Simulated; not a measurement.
# AlH5O4Si: one molecule under many settings

How do the results and run time of AlH5O4Si respond when the settings are drawn wide?

Program: an electronic-structure code, Gaussian basis. Level of theory: the settings change from run to run. These are calculated values, not measurements.

## 1. The molecule

The geometry comes from an earlier relaxation with PBE0-D4 in a triple-zeta def2 set; it is a stationary point, not always the lowest conformer.

SMILES `O[Si](O)(O)[O][AlH2]`, 11 atoms, charge 0, spin multiplicity 1.

Atoms are counted from 1 here; the program's logs count them from 0.

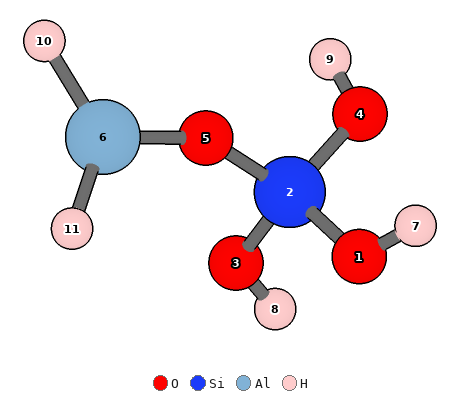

The structure; oxygen red, silicon blue, aluminium light blue, hydrogen pink; atoms are numbered from 1 in the order of the file.

## 2. MP2/pcseg-2

Options: density fitting with cc-pVTZ-jkfit, the search for lower states set to off.

Contents of in.yaml:

```yaml
crystal:
  periodic: [false, false, false]
  atoms:
    - {symbol: O, position_ang: [-1.498558, -1.251031, -0.511562]}
    - {symbol: Si, position_ang: [-0.414144, -0.486643, 0.439048]}
    - {symbol: O, position_ang: [0.799937, -1.530596, 0.759104]}
    - {symbol: O, position_ang: [-1.254811, -0.018855, 1.763674]}
    - {symbol: O, position_ang: [0.289381, 0.789878, -0.245501]}
    - {symbol: Al, position_ang: [1.326896, 1.500679, -1.374281]}
    - {symbol: H, position_ang: [-2.410049, -0.970905, -0.419873]}
    - {symbol: H, position_ang: [0.543328, -2.414830, 1.023560]}
    - {symbol: H, position_ang: [-0.854722, 0.654053, 2.315347]}
    - {symbol: H, position_ang: [1.884570, 2.932787, -1.011319]}
    - {symbol: H, position_ang: [1.653471, 0.738464, -2.717596]}
basis:
  gaussian: {orbitals: pcseg-2, fitting: {mean_field: cc-pVTZ-jkfit}}
hamiltonian: {xc: {name: HF}}
correlation: {method: mp2}
scf: {lower_state_search: off}
output: {forces: true}
```

Run with:

```
$ dft run in.yaml --threads 4 --pin off --events-out ev --progress --plain --max-ram 10444MiB
```

The program printed, cut to the lines that bear on the results:

```text
Functional definition: HF
  name "HF"
  cite "Fock, Z. Phys. 61, 126 (1930) doi:10.1007/BF01340294"
  parent pbe
[...]
708 factors; integrals over basis functions are off by at most 8.3e-1 eV
[...]
mean field -22684.68220077 eV, -833.6466946483 hartree, gradient 1.1e-6 eV, S^2 0.000000; 0 other end points of the search recorded, 0 dependent functions left out
14 core orbitals not correlated: weight in the atoms' cores, before any rotation towards them, 1.000 or more for the frozen orbitals, at most 0.000 for the correlated occupied ones
reference -22684.68220077 eV, -833.6466946483 hartree; 18, 18 occupied and 226, 226 virtual orbitals, 708 factors
second order -30.56444727 eV of doubles, -0.00000000 eV of singles
[...]
Total energy: -22715.24664804 eV, -834.7699173683 hartree
Atom 0 at    -1.498558    -1.251031    -0.511562 Å, force    -0.183473    -0.073263    -0.080569 eV/Å
Atom 1 at    -0.414144    -0.486643     0.439048 Å, force    -0.025960     0.059649     0.021059 eV/Å
Atom 2 at     0.799937    -1.530596     0.759104 Å, force     0.112307    -0.175902     0.040782 eV/Å
Atom 3 at    -1.254811    -0.018855     1.763674 Å, force    -0.072059     0.082265     0.183769 eV/Å
Atom 4 at     0.289381     0.789878    -0.245501 Å, force    -0.062334    -0.014645     0.072179 eV/Å
Atom 5 at     1.326896     1.500679    -1.374281 Å, force     0.241059     0.208432    -0.250051 eV/Å
Atom 6 at    -2.410049    -0.970905    -0.419873 Å, force     0.071701    -0.020971    -0.008404 eV/Å
Atom 7 at     0.543328    -2.414830     1.023560 Å, force     0.020160     0.057460    -0.016057 eV/Å
Atom 8 at    -0.854722     0.654053     2.315347 Å, force    -0.026016    -0.053439    -0.046380 eV/Å
Atom 9 at     1.884570     2.932787    -1.011319 Å, force    -0.049159    -0.175533    -0.072437 eV/Å
Atom 10 at     1.653471     0.738464    -2.717596 Å, force    -0.026225     0.105947     0.156110 eV/Å
Dipole moment:    -0.105775     0.135807     0.138704 e Å
Checks for a lower state left out: starts, cluster_reference, orbital_swaps, neighbouring_geometries, increment
```

Run time: 2.4 s. Hardware: 4 threads of Intel Xeon 6975P-C, shared host; peak memory 0.6 GiB.

Largest force 0.405 eV/Å, dipole 1.06 D.

## 3. revPBE0/def2-TZVPP

Options: a grid of angular degree 47, D3(BJ) with three-body dispersion, high accuracy, the search for lower states set to full.

Edit in.yaml of step 2 so:

```diff
@@ -15,6 +15,6 @@
 basis:
-  gaussian: {orbitals: pcseg-2, fitting: {mean_field: cc-pVTZ-jkfit}}
-hamiltonian: {xc: {name: HF}}
-correlation: {method: mp2}
-scf: {lower_state_search: off}
+  gaussian: {orbitals: def2-TZVPP, final_grid: {core_spheres: 20, valence_spheres: 16, degree: 47}}
+hamiltonian: {xc: {name: revPBE0}, dispersion: d3bjatm}
+accuracy: high
+scf: {lower_state_search: full}
 output: {forces: true}
```

Same command.

The program printed, cut to the lines that bear on the results:

```text
Functional definition: revPBE0
  name "revPBE0"
  cite "Zhang & Yang, Phys. Rev. Lett. 80, 890 (1998) doi:10.1103/PhysRevLett.80.890"
  cite "Adamo & Barone, J. Chem. Phys. 110, 6158 (1999) doi:10.1063/1.478522"
  cite "Perdew, Burke & Ernzerhof, Phys. Rev. Lett. 77, 3865 (1996) doi:10.1103/PhysRevLett.77.3865"
[...]
4800 factors; integrals over basis functions are off by at most 2.7e-8 eV
[...]
mean field -22748.16319810 eV, -835.9795782715 hartree, gradient 1.7e-8 eV, S^2 0.000000; 0 other end points of the search recorded, 0 dependent functions left out
[...]
reference -22748.16320262 eV, -835.9795784374 hartree; 32, 32 occupied and 246, 246 virtual orbitals, 4800 factors
Total energy: -22748.62521388 eV, -835.9965570382 hartree
Atom 0 at    -1.498558    -1.251031    -0.511562 Å, force    -0.218422    -0.040723    -0.091163 eV/Å
Atom 1 at    -0.414144    -0.486643     0.439048 Å, force     0.011426     0.044317    -0.009509 eV/Å
Atom 2 at     0.799937    -1.530596     0.759104 Å, force     0.094714    -0.211836     0.062515 eV/Å
Atom 3 at    -1.254811    -0.018855     1.763674 Å, force    -0.033404     0.123754     0.202406 eV/Å
Atom 4 at     0.289381     0.789878    -0.245501 Å, force    -0.010992     0.059966     0.005148 eV/Å
Atom 5 at     1.326896     1.500679    -1.374281 Å, force     0.034431     0.019054    -0.036051 eV/Å
Atom 6 at    -2.410049    -0.970905    -0.419873 Å, force     0.121674    -0.031204    -0.010327 eV/Å
Atom 7 at     0.543328    -2.414830     1.023560 Å, force     0.027456     0.110883    -0.030533 eV/Å
Atom 8 at    -0.854722     0.654053     2.315347 Å, force    -0.043712    -0.084842    -0.075304 eV/Å
Atom 9 at     1.884570     2.932787    -1.011319 Å, force     0.010497     0.011545    -0.005994 eV/Å
Atom 10 at     1.653471     0.738464    -2.717596 Å, force     0.006331    -0.000914    -0.011188 eV/Å
Dipole moment:    -0.115655     0.119780     0.150377 e Å
```

Run time: 14 s. Hardware: 4 threads of Intel Xeon 6975P-C, shared host; peak memory 2.3 GiB.

Largest force 0.240 eV/Å, dipole 1.08 D.

## 4. revPBE/pcseg-2

This run has D3(BJ) with three-body dispersion.

Edit in.yaml of step 3 so:

```diff
@@ -15,6 +15,4 @@
 basis:
-  gaussian: {orbitals: def2-TZVPP, final_grid: {core_spheres: 20, valence_spheres: 16, degree: 47}}
-hamiltonian: {xc: {name: revPBE0}, dispersion: d3bjatm}
-accuracy: high
-scf: {lower_state_search: full}
+  gaussian: {orbitals: pcseg-2}
+hamiltonian: {xc: {name: revPBE}, dispersion: d3bjatm}
 output: {forces: true}
```

Same command.

The program printed, cut to the lines that bear on the results:

```text
Functional definition: revPBE
  name "revPBE"
  cite "Zhang & Yang, Phys. Rev. Lett. 80, 890 (1998) doi:10.1103/PhysRevLett.80.890"
  cite "Perdew, Burke & Ernzerhof, Phys. Rev. Lett. 77, 3865 (1996) doi:10.1103/PhysRevLett.77.3865"
[...]
1394 factors; their error is unknown
[...]
mean field -22749.49363355 eV, -836.0284708724 hartree, gradient 1.4e-5 eV, S^2 0.000000; 0 other end points of the search recorded, 0 dependent functions left out
[...]
reference -22749.49370709 eV, -836.0284735748 hartree; 32, 32 occupied and 226, 226 virtual orbitals, 1394 factors
Total energy: -22750.01505408 eV, -836.0476327235 hartree
Atom 0 at    -1.498558    -1.251031    -0.511562 Å, force    -0.103265    -0.468630    -0.472891 eV/Å
Atom 1 at    -0.414144    -0.486643     0.439048 Å, force    -0.030810     0.020465     0.035494 eV/Å
Atom 2 at     0.799937    -1.530596     0.759104 Å, force     0.670179    -0.090740     0.012347 eV/Å
Atom 3 at    -1.254811    -0.018855     1.763674 Å, force    -0.558172    -0.077520     0.370255 eV/Å
Atom 4 at     0.289381     0.789878    -0.245501 Å, force     0.024850     0.356451     0.011798 eV/Å
Atom 5 at     1.326896     1.500679    -1.374281 Å, force     0.242331     0.176379    -0.253636 eV/Å
Atom 6 at    -2.410049    -0.970905    -0.419873 Å, force    -0.396929     0.117188     0.025766 eV/Å
Atom 7 at     0.543328    -2.414830     1.023560 Å, force    -0.103761    -0.386806     0.121568 eV/Å
Atom 8 at    -0.854722     0.654053     2.315347 Å, force     0.171791     0.294253     0.246314 eV/Å
Atom 9 at     1.884570     2.932787    -1.011319 Å, force     0.052507     0.123541     0.023665 eV/Å
Atom 10 at     1.653471     0.738464    -2.717596 Å, force     0.031278    -0.064580    -0.120680 eV/Å
Dipole moment:    -0.111919     0.119515     0.143112 e Å
```

Run time: 1.5 s. Hardware: 4 threads of Intel Xeon 6975P-C, shared host; peak memory 0.34 GiB.

Largest force 0.676 eV/Å, dipole 1.04 D.

## 5. RPBE/6-31++G**

This run has D3(BJ) with three-body dispersion.

Edit in.yaml of step 4 so:

```diff
@@ -15,4 +15,4 @@
 basis:
-  gaussian: {orbitals: pcseg-2}
-hamiltonian: {xc: {name: revPBE}, dispersion: d3bjatm}
+  gaussian: {orbitals: "6-31++G**"}
+hamiltonian: {xc: {name: RPBE}, dispersion: d3bjatm}
 output: {forces: true}
```

Launched as before.

The program printed, cut to the lines that bear on the results:

```text
Functional definition: RPBE
  name "RPBE"
  cite "Hammer, Hansen & Nørskov, Phys. Rev. B 59, 7413 (1999) doi:10.1103/PhysRevB.59.7413"
  cite "Perdew, Burke & Ernzerhof, Phys. Rev. Lett. 77, 3865 (1996) doi:10.1103/PhysRevLett.77.3865"
[...]
1392 factors; their error is unknown
[...]
mean field -22747.65812892 eV, -835.9610173215 hartree, gradient 3.1e-5 eV, S^2 0.000000; 0 other end points of the search recorded, 0 dependent functions left out
[...]
reference -22747.65822497 eV, -835.9610208511 hartree; 32, 32 occupied and 120, 120 virtual orbitals, 1392 factors
Total energy: -22748.94255896 eV, -836.0082192545 hartree
Atom 0 at    -1.498558    -1.251031    -0.511562 Å, force    -0.237717    -0.815492    -0.792603 eV/Å
Atom 1 at    -0.414144    -0.486643     0.439048 Å, force     0.049488     0.106377    -0.055453 eV/Å
Atom 2 at     0.799937    -1.530596     0.759104 Å, force     1.133591    -0.212458     0.034628 eV/Å
Atom 3 at    -1.254811    -0.018855     1.763674 Å, force    -0.958659    -0.090656     0.663728 eV/Å
Atom 4 at     0.289381     0.789878    -0.245501 Å, force    -0.092149     0.563053     0.224582 eV/Å
Atom 5 at     1.326896     1.500679    -1.374281 Å, force     0.501560     0.294374    -0.539527 eV/Å
Atom 6 at    -2.410049    -0.970905    -0.419873 Å, force    -0.602754     0.198561     0.067996 eV/Å
Atom 7 at     0.543328    -2.414830     1.023560 Å, force    -0.181872    -0.585425     0.176876 eV/Å
Atom 8 at    -0.854722     0.654053     2.315347 Å, force     0.276945     0.456049     0.356074 eV/Å
Atom 9 at     1.884570     2.932787    -1.011319 Å, force     0.069168     0.196518     0.052875 eV/Å
Atom 10 at     1.653471     0.738464    -2.717596 Å, force     0.042399    -0.110901    -0.189176 eV/Å
Dipole moment:    -0.119301     0.133233     0.149107 e Å
```

Wall time 1.1 s (4 threads of Intel Xeon 6975P-C, shared host).

Largest force 1.170 eV/Å, dipole 1.12 D.

[end of part 1 of 2]
